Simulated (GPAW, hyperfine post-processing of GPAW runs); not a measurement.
# VOF2: isotropic lines and sites in a paramagnetic 17O spectrum

Calculated values: DFT, revPBE+U, plane-wave PAW, GPAW setups, collinear spin, scalar-relativistic (GPAW), contact and point-dipole shifts scaled to 320 K with Θ = 0 K (a pure Curie law); spin-only moments, above the ordering temperature.

```cif
data_structure
_symmetry_space_group_name_H-M 'P 1'
_symmetry_Int_Tables_number 1
_cell_length_a 6.1703
_cell_length_b 3.7319
_cell_length_c 5.3910
_cell_angle_alpha 110.250
_cell_angle_beta 105.951
_cell_angle_gamma 90.000
_cell_volume 111.35
loop_
_atom_site_label
_atom_site_type_symbol
_atom_site_fract_x
_atom_site_fract_y
_atom_site_fract_z
_atom_site_occupancy
V1 V 0.00000 0.03114 0.00000 1
V2 V 0.50000 0.03114 0.00000 1
F3 F 0.18809 0.84828 0.74202 1
F4 F 0.68809 0.84828 0.74202 1
F5 F 0.31191 0.10626 0.25798 1
F6 F 0.81191 0.10626 0.25798 1
O7 O 0.00000 0.48175 0.00000 1
O8 O 0.50000 0.48175 0.00000 1
```

17O MAS at 9.4 T (54.3 MHz), 60 kHz, 320 K; contact and dipolar shift alone, no orbital or quadrupolar part; lines under 1.5 % of the strongest are left out. Lines of the NMR spectrum (strongest = 100):

```csv
position (ppm),intensity
-3067.2,10
-1961.8,100
-856.4,7.4
249.0,2.0
```

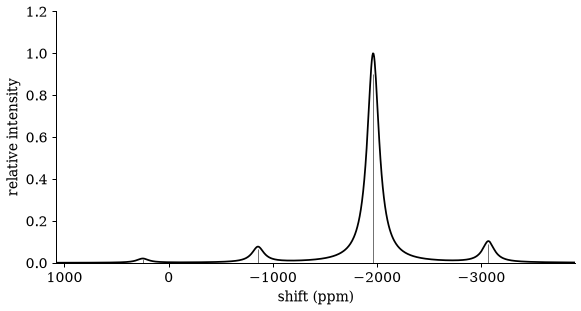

The NMR spectrum, broadened with Lorentzians of width 138 ppm; bars mark the lines.

Q: Find the isotropic shifts among the lines and assign them to the O sites.

Sidebands are spaced by 1105 ppm (the spinning rate over the resonance of 54.3 MHz). An isotropic line need not be the tallest: it is the area-weighted centre of its own family of sidebands, and the one that stays put when the rate is changed. Isotropic shifts: -1962 ppm for atom 7 and the 1 atom equivalent to it (bonded to 2 V at 1.68 to 2.05 Å), reduced anisotropy 1218 ppm.

Measured cost: 2.9 min on 4 MPI ranks of Arm Neoverse N1, shared host (GPAW, SCF, revPBE+U, spin-polarised, VOF2, 8 atoms, k-mesh 3×6×6, cutoff 500 eV).

[Logs are printed without paths, hosts, clocks, repeated set-up lines and the standing remarks that a program may print on its own settings, such as how far it seeks lower states.]

[Hosts, paths, dates, database ids (printed as entryN), source tags and the programs' standing remarks are cut or masked in the printed files.]
